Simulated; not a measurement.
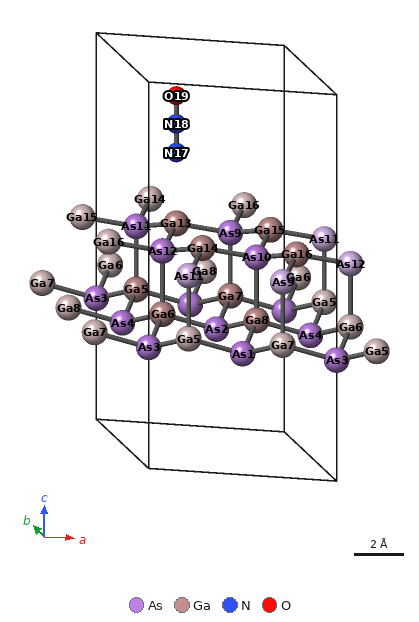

**Figure 1.** The input geometry (ball-and-stick view of the cell of the calculation, with the vacuum cut short, seen slightly off an axis; neighbours outside the cell are drawn fainter; atoms are numbered from 1 in the order of the input). An atom can appear more than once, as a periodic image.

# Run report: Ga₈As₈N₂O, geometry relaxation (part 1 of 3)

The run: geometry relaxation of Ga₈As₈N₂O (slab, 19 atoms in the cell). Method and program: DFT PBE+D3(BJ), scalar-relativistic, plane waves, PAW, no spin polarisation.

The structure derives from an entry of the Crystallography Open Database. The input holds or restrains some coordinates. Forces given for the steps count only the free coordinates. It belongs to a series of runs on one base structure; here: 1 N2O a cell, donor, over a top Ga site. Figures and captions count atoms from 1; the log counts them from 0 in places.

Output:
```
Engine: dft, x86_64-unknown-linux-gnu
Pseudopotentials: kind: paw
Pseudopotential: As, paw, valence charge 15, recommended cutoff 420 eV (normal), As.paw
Pseudopotential: Ga, paw, valence charge 13, recommended cutoff 420 eV (normal), Ga.paw
Pseudopotential: N, paw, valence charge 5, recommended cutoff 420 eV (normal), N.paw
Pseudopotential: O, paw, valence charge 6, recommended cutoff 420 eV (normal), O.paw
Functional definition: PBE
  parameter kappa = 0.804
  parameter beta = 0.06672455060314922
  exchange = pbe_x(kappa = kappa, mu = beta*pi^2/3)
  correlation = pbe_c(beta = beta)
Crystal: 19 atoms, lattice volume = 1368.909 Å³
Basis set: ecut = 420 eV, 26739 PW (Γ), exchange–correlation on 108×108×360 points (8 copies of the dense FFT grid, shifted against one another)
Bands: 144, of which v1, the nominal top of the filled ones, is band 120 counted from 1 (119 counted from 0)
Symmetry: 6 space group operations
Space group: P3m1 (ITA 156), of the structure as read, at distance tolerance 1.1e-4 Å
k-points: 2 of 4
Non-local potential: As, projectors of the file, l = 0: 2, l = 1: 2, l = 2: 3, l = 3: 1
Non-local potential: Ga, projectors of the file, l = 0: 2, l = 1: 2, l = 2: 3, l = 3: 1
Non-local potential: N, projectors of the file, l = 0: 2, l = 1: 2, l = 2: 1
Non-local potential: O, projectors of the file, l = 0: 2, l = 1: 2, l = 2: 1
PAW form: soft (Blöchl's): semilocal exchange-correlation on the pseudo side does not see the compensation charge
PAW one-centre angular grid: As, 590 points (default); XC on 64 Gauss nodes
PAW one-centre angular grid: Ga, 590 points (default); XC on 64 Gauss nodes
PAW one-centre angular grid: N, 110 points (default); XC on 64 Gauss nodes
PAW one-centre angular grid: O, 110 points (default); XC on 64 Gauss nodes
Initial density: superposition of atomic densities (neutral atoms: chi_scale 0, normalization atom), corrected by the library's trained network
Initial wavefunctions: pseudopotential atomic-orbital guess
Functional: x = pbe(κ = 0.804, μ = 0.2195149727645171), c = pbe(β = 0.06672455060314922)
SCF iter   1: F=—  HF=-70448.536504 eV  |F-HF|=—  |Δ(HF+E_count)|=         —  Δρ=3.56e-3  dr2=2.10e0  ethr=1.77e-3  p=0.315 e·Å  D=4.17e-2 V/Å  ΔV_dip=-1.02 eV  dr2_dipole=7.00e-1  V_vac-E_F(+/−)=4.23/5.25 eV  ⟨swp⟩=6.0  Hψ=1139  notcnv=0  defer=10
efield: sawtooth ramp at fractional position 0.0011 (placed from the atoms, in the widest stretch of the axis that holds none; the zero of the levels goes with the place), width 0.0400; the density the first Hamiltonian is built on has a dipole p = 0.315 e·Å; the dipole correction subtracts the counter field D = 4.17e-2 V/Å, which shifts the + side's vacuum level by -1.02 eV against the − side's; the planar-averaged density in the ramp window peaks in size at 3.4e-5 e/Å³
preconditioner: auto → Resta (q_TF=auto, 2.041 Å⁻¹)  ε∞=1.9  [insulator: Δε(μ)=0.237 eV  Ē_g=13.542 eV  σ=0.050 eV  W_gap=1.00  n_scr=212 (ndim 8)  ℏωp=12.6 eV  f_vac=0.657  D(μ)=0.06/eV (n_scr^D=0)  ε∞_Penn≈1.9  vacuum switching on, ρ_ref=1.3e-2 e/Å³]
SCF iter   2: F=—  HF=-70452.488394 eV  |F-HF|=—  |Δ(HF+E_count)|=    3.95e0  Δρ=4.82e-2  dr2=3.18e2  ethr=8.76e-4  p=1.258 e·Å  D=1.66e-1 V/Å  ΔV_dip=-4.08 eV  dr2_dipole=1.44e2  V_vac-E_F(+/−)=2.44/6.52 eV  ⟨swp⟩=3.0  Hψ=433  notcnv=0  defer=30  recentre
preconditioner: auto → LDOS  [insulator: Δε(μ)=0.095 eV  Ē_g=12.999 eV  σ=0.050 eV  W_gap=0.59  n_scr=212 (ndim 8)  ℏωp=12.5 eV  f_vac=0.657  D(μ)=35.68/eV (n_scr^D=226)  ε∞_Penn≈1.9  β→1.0]
SCF iter   3: F=—  HF=-70448.496991 eV  |F-HF|=—  |Δ(HF+E_count)|=    3.99e0  Δρ=3.10e-3  dr2=1.75e0  ethr=8.76e-4  p=0.329 e·Å  D=4.35e-2 V/Å  ΔV_dip=-1.07 eV  dr2_dipole=6.13e-1  V_vac-E_F(+/−)=4.21/5.27 eV  ⟨swp⟩=3.5  Hψ=429  notcnv=0  defer=19
SCF iter   4: F=—  HF=-70448.425294 eV  |F-HF|=—  |Δ(HF+E_count)|=   7.17e-2  Δρ=2.58e-3  dr2=9.12e-1  ethr=7.30e-4  p=0.377 e·Å  D=4.98e-2 V/Å  ΔV_dip=-1.22 eV  dr2_dipole=3.21e-1  V_vac-E_F(+/−)=4.11/5.33 eV  ⟨swp⟩=1.0  Hψ=332  notcnv=0  defer=23
SCF iter   5: F=—  HF=-70448.384219 eV  |F-HF|=—  |Δ(HF+E_count)|=   4.11e-2  Δρ=2.21e-3  dr2=2.58e-1  ethr=3.80e-4  p=0.455 e·Å  D=6.02e-2 V/Å  ΔV_dip=-1.48 eV  dr2_dipole=1.86e-3  V_vac-E_F(+/−)=3.90/5.38 eV  ⟨swp⟩=2.0  Hψ=298  notcnv=0  defer=32
SCF iter   6: F=—  HF=-70448.397705 eV  |F-HF|=—  |Δ(HF+E_count)|=   1.35e-2  Δρ=2.06e-3  dr2=8.50e-1  ethr=1.08e-4  p=0.408 e·Å  D=5.40e-2 V/Å  ΔV_dip=-1.32 eV  dr2_dipole=3.41e-1  V_vac-E_F(+/−)=4.01/5.33 eV  ⟨swp⟩=2.0  Hψ=336  notcnv=0  defer=30  recentre
SCF iter   7: F=—  HF=-70448.354314 eV  |F-HF|=—  |Δ(HF+E_count)|=   4.34e-2  Δρ=1.83e-3  dr2=1.79e-1  ethr=1.08e-4  p=0.502 e·Å  D=6.63e-2 V/Å  ΔV_dip=-1.63 eV  dr2_dipole=5.07e-4  V_vac-E_F(+/−)=3.75/5.38 eV  ⟨swp⟩=2.0  Hψ=302  notcnv=0  defer=30
SCF iter   8: F=—  HF=-70448.333807 eV  |F-HF|=—  |Δ(HF+E_count)|=   2.05e-2  Δρ=1.48e-3  dr2=1.20e-1  ethr=7.45e-5  p=0.519 e·Å  D=6.86e-2 V/Å  ΔV_dip=-1.68 eV  dr2_dipole=4.95e-2  V_vac-E_F(+/−)=3.69/5.37 eV  ⟨swp⟩=2.0  Hψ=402  notcnv=0  defer=30
SCF iter   9: F=—  HF=-70448.322296 eV  |F-HF|=—  |Δ(HF+E_count)|=   1.15e-2  Δρ=1.00e-3  dr2=1.13e-1  ethr=5.00e-5  p=0.552 e·Å  D=7.29e-2 V/Å  ΔV_dip=-1.79 eV  dr2_dipole=4.73e-2  V_vac-E_F(+/−)=3.58/5.37 eV  ⟨swp⟩=2.0  Hψ=428  notcnv=0  defer=30
SCF iter  10: F=—  HF=-70448.309755 eV  |F-HF|=—  |Δ(HF+E_count)|=   1.25e-2  Δρ=8.50e-4  dr2=8.18e-2  ethr=4.71e-5  p=0.592 e·Å  D=7.83e-2 V/Å  ΔV_dip=-1.92 eV  dr2_dipole=3.27e-2  V_vac-E_F(+/−)=3.45/5.37 eV  ⟨swp⟩=1.0  Hψ=258  notcnv=0  defer=30
SCF iter  11: F=—  HF=-70448.299059 eV  |F-HF|=—  |Δ(HF+E_count)|=   1.07e-2  Δρ=1.31e-3  dr2=2.29e-1  ethr=3.41e-5  p=0.704 e·Å  D=9.31e-2 V/Å  ΔV_dip=-2.28 eV  dr2_dipole=5.07e-2  V_vac-E_F(+/−)=3.08/5.36 eV  ⟨swp⟩=2.0  Hψ=414  notcnv=0  defer=30  recentre
SCF iter  12: F=—  HF=-70448.291448 eV  |F-HF|=—  |Δ(HF+E_count)|=   7.61e-3  Δρ=3.96e-4  dr2=2.40e-2  ethr=3.41e-5  p=0.724 e·Å  D=9.58e-2 V/Å  ΔV_dip=-2.35 eV  dr2_dipole=5.05e-3  V_vac-E_F(+/−)=3.02/5.37 eV  ⟨swp⟩=2.0  Hψ=283  notcnv=0  defer=30
SCF iter  13: F=—  HF=-70448.290658 eV  |F-HF|=—  |Δ(HF+E_count)|=   7.89e-4  Δρ=8.10e-5  dr2=8.83e-4  ethr=1.00e-5  p=0.723 e·Å  D=9.56e-2 V/Å  ΔV_dip=-2.35 eV  dr2_dipole=1.84e-4  V_vac-E_F(+/−)=3.03/5.37 eV  ⟨swp⟩=1.0  Hψ=272  notcnv=0  defer=30
SCF iter  14: F=-70448.290616 eV  HF=-70448.290631 eV  |F-HF|=1.54e-5  |Δ(HF+E_count)|=   2.75e-5  Δρ=2.21e-5  dr2=2.12e-5  ethr=1.67e-8  p=0.723 e·Å  D=9.56e-2 V/Å  ΔV_dip=-2.35 eV  dr2_dipole=1.69e-6  V_vac-E_F(+/−)=3.03/5.37 eV  ⟨swp⟩=23.0  Hψ=3247  notcnv=0
SCF 1 converged in 14 iterations: F = -70448.290616 eV  dr2 = 2.12e-5
  greatest PAW one-centre occupation: 0.999 electrons in one spin orbital (limit 2), on the As atom at site 3 (counted from 0), in its partial waves of l = 2
relax step   1: F+E_penalty+E_count = -70448.29061558 eV  Δ(F+E_penalty+E_count) = +0.000e0 eV  max|allowed force component| = 7.316e0 eV/Å  Δτ_max = 0.0000 Å  (14 SCF iters, dr2 threshold 4.00e-5 eV, accepted)
Initial density: handed on by an earlier stage of this run
Initial wavefunctions: those handed on with the density
iter 1 solved again at ethr=5.32e-5 eV; its pass at ethr=3.10e-3 eV (dr2=1.28e-1 eV) is discarded
SCF iter   1: F=—  HF=-70448.715908 eV  |F-HF|=—  |Δ(HF+E_count)|=         —  Δρ=3.91e-3  dr2=1.24e-1  ethr=5.32e-5  p=0.723 e·Å  D=9.56e-2 V/Å  ΔV_dip=-2.35 eV  dr2_dipole=5.17e-5  V_vac-E_F(+/−)=3.03/5.37 eV  ⟨swp⟩=2.0  Hψ=867  notcnv=0  defer=30
efield: sawtooth ramp at fractional position 0.0011 (handed on by an earlier solve), width 0.0400; the density the first Hamiltonian is built on has a dipole p = 0.723 e·Å; the dipole correction subtracts the counter field D = 9.56e-2 V/Å, which shifts the + side's vacuum level by -2.35 eV against the − side's; the planar-averaged density in the ramp window peaks in size at 6.8e-6 e/Å³
preconditioner: auto → LDOS  [insulator: Δε(μ)=0.415 eV  Ē_g=13.231 eV  σ=0.050 eV  W_gap=0.62  n_scr=212 (ndim 8)  ℏωp=12.5 eV  f_vac=0.658  D(μ)=15.21/eV (n_scr^D=64)  ε∞_Penn≈1.9  β→1.0]
SCF iter   2: F=—  HF=-70448.706248 eV  |F-HF|=—  |Δ(HF+E_count)|=   9.66e-3  Δρ=2.94e-3  dr2=1.40e-1  ethr=5.17e-5  p=0.802 e·Å  D=1.06e-1 V/Å  ΔV_dip=-2.60 eV  dr2_dipole=1.63e-2  V_vac-E_F(+/−)=2.78/5.38 eV  ⟨swp⟩=3.0  Hψ=612  notcnv=0  defer=30
SCF iter   3: F=—  HF=-70448.694912 eV  |F-HF|=—  |Δ(HF+E_count)|=   1.13e-2  Δρ=2.64e-3  dr2=1.31e-1  ethr=5.17e-5  p=0.693 e·Å  D=9.16e-2 V/Å  ΔV_dip=-2.25 eV  dr2_dipole=3.29e-3  V_vac-E_F(+/−)=3.13/5.38 eV  ⟨swp⟩=3.0  Hψ=544  notcnv=0  defer=30
SCF iter   4: F=—  HF=-70448.675479 eV  |F-HF|=—  |Δ(HF+E_count)|=   1.94e-2  Δρ=5.22e-4  dr2=4.93e-3  ethr=5.17e-5  p=0.714 e·Å  D=9.43e-2 V/Å  ΔV_dip=-2.31 eV  dr2_dipole=3.27e-4  V_vac-E_F(+/−)=3.06/5.38 eV  ⟨swp⟩=2.0  Hψ=433  notcnv=0  defer=30
SCF iter   5: F=—  HF=-70448.674721 eV  |F-HF|=—  |Δ(HF+E_count)|=   7.59e-4  Δρ=1.51e-4  dr2=3.81e-4  ethr=2.06e-6  p=0.717 e·Å  D=9.48e-2 V/Å  ΔV_dip=-2.33 eV  dr2_dipole=2.03e-5  V_vac-E_F(+/−)=3.05/5.38 eV  ⟨swp⟩=2.0  Hψ=411  notcnv=0  defer=30
SCF iter   6: F=-70448.674682 eV  HF=-70448.674693 eV  |F-HF|=1.09e-5  |Δ(HF+E_count)|=   2.78e-5  Δρ=4.63e-5  dr2=3.41e-5  ethr=4.17e-8  p=0.718 e·Å  D=9.49e-2 V/Å  ΔV_dip=-2.33 eV  dr2_dipole=1.46e-8  V_vac-E_F(+/−)=3.05/5.38 eV  ⟨swp⟩=21.5  Hψ=2632  notcnv=0
SCF 2 converged in 6 iterations: F = -70448.674682 eV  dr2 = 3.41e-5
  greatest PAW one-centre occupation: 0.999 electrons in one spin orbital (limit 2), on the As atom at site 1 (counted from 0), in its partial waves of l = 2
relax step   2: F+E_penalty+E_count = -70448.67468189 eV  Δ(F+E_penalty+E_count) = -3.841e-1 eV  max|allowed force component| = 1.909e0 eV/Å  Δτ_max = 0.0663 Å  (6 SCF iters, dr2 threshold 1.00e-4 eV, accepted)
SCF iter   1: F=—  HF=-70448.698698 eV  |F-HF|=—  |Δ(HF+E_count)|=         —  Δρ=1.87e-3  dr2=2.27e-2  ethr=9.57e-5  p=0.718 e·Å  D=9.49e-2 V/Å  ΔV_dip=-2.33 eV  dr2_dipole=9.64e-4  V_vac-E_F(+/−)=3.06/5.38 eV  ⟨swp⟩=2.5  Hψ=527  notcnv=0  defer=30
efield: sawtooth ramp at fractional position 0.0011 (handed on by an earlier solve), width 0.0400; the density the first Hamiltonian is built on has a dipole p = 0.718 e·Å; the dipole correction subtracts the counter field D = 9.49e-2 V/Å, which shifts the + side's vacuum level by -2.33 eV against the − side's; the planar-averaged density in the ramp window peaks in size at 6.5e-6 e/Å³
preconditioner: auto → LDOS  [insulator: Δε(μ)=0.412 eV  Ē_g=13.258 eV  σ=0.050 eV  W_gap=0.60  n_scr=212 (ndim 8)  ℏωp=12.5 eV  f_vac=0.659  D(μ)=14.84/eV (n_scr^D=64)  ε∞_Penn≈1.9  β→1.0]
SCF iter   2: F=—  HF=-70448.699709 eV  |F-HF|=—  |Δ(HF+E_count)|=   1.01e-3  Δρ=1.47e-3  dr2=2.14e-2  ethr=9.45e-6  p=0.703 e·Å  D=9.29e-2 V/Å  ΔV_dip=-2.28 eV  dr2_dipole=6.78e-5  V_vac-E_F(+/−)=3.11/5.39 eV  ⟨swp⟩=3.0  Hψ=632  notcnv=0  defer=30
SCF iter   3: F=—  HF=-70448.693914 eV  |F-HF|=—  |Δ(HF+E_count)|=   5.80e-3  Δρ=6.15e-4  dr2=4.51e-3  ethr=8.93e-6  p=0.707 e·Å  D=9.34e-2 V/Å  ΔV_dip=-2.29 eV  dr2_dipole=6.54e-6  V_vac-E_F(+/−)=3.09/5.39 eV  ⟨swp⟩=3.0  Hψ=457  notcnv=0  defer=30
SCF iter   4: F=—  HF=-70448.692798 eV  |F-HF|=—  |Δ(HF+E_count)|=   1.12e-3  Δρ=9.23e-5  dr2=1.15e-4  ethr=1.88e-6  p=0.705 e·Å  D=9.32e-2 V/Å  ΔV_dip=-2.29 eV  dr2_dipole=2.70e-7  V_vac-E_F(+/−)=3.10/5.39 eV  ⟨swp⟩=2.0  Hψ=456  notcnv=0  defer=30
SCF iter   5: F=—  HF=-70448.692820 eV  |F-HF|=—  |Δ(HF+E_count)|=   2.24e-5  Δρ=1.12e-4  dr2=2.33e-4  ethr=4.81e-8  p=0.707 e·Å  D=9.34e-2 V/Å  ΔV_dip=-2.29 eV  dr2_dipole=3.95e-6  V_vac-E_F(+/−)=3.09/5.39 eV  ⟨swp⟩=3.0  Hψ=400  notcnv=0  defer=30
SCF iter   6: F=-70448.692777 eV  HF=-70448.692787 eV  |F-HF|=9.88e-6  |Δ(HF+E_count)|=   3.31e-5  Δρ=2.11e-5  dr2=1.57e-5  ethr=4.17e-8  p=0.706 e·Å  D=9.33e-2 V/Å  ΔV_dip=-2.29 eV  dr2_dipole=1.63e-9  V_vac-E_F(+/−)=3.10/5.39 eV  ⟨swp⟩=19.0  Hψ=2405  notcnv=0
SCF 3 converged in 6 iterations: F = -70448.692777 eV  dr2 = 1.57e-5
relax step   3: F+E_penalty+E_count = -70448.69277730 eV  Δ(F+E_penalty+E_count) = -1.810e-2 eV  max|allowed force component| = 6.303e-1 eV/Å  Δτ_max = 0.0230 Å  (6 SCF iters, dr2 threshold 1.00e-4 eV, accepted)
```

Run time: the PBE+D3(BJ) relaxation behind this (19 atoms in its input) took 29 s of wall time on 4 threads of Intel Xeon Platinum 8488C (Sapphire Rapids), with a peak memory of 2.3 GiB. Command: `dft run input.yaml --threads 4 --pin off --max-ram 10240MiB --backend cpu --events-out ev --progress --plain --runs-dir out`. The host was shared, and the program was a development build.
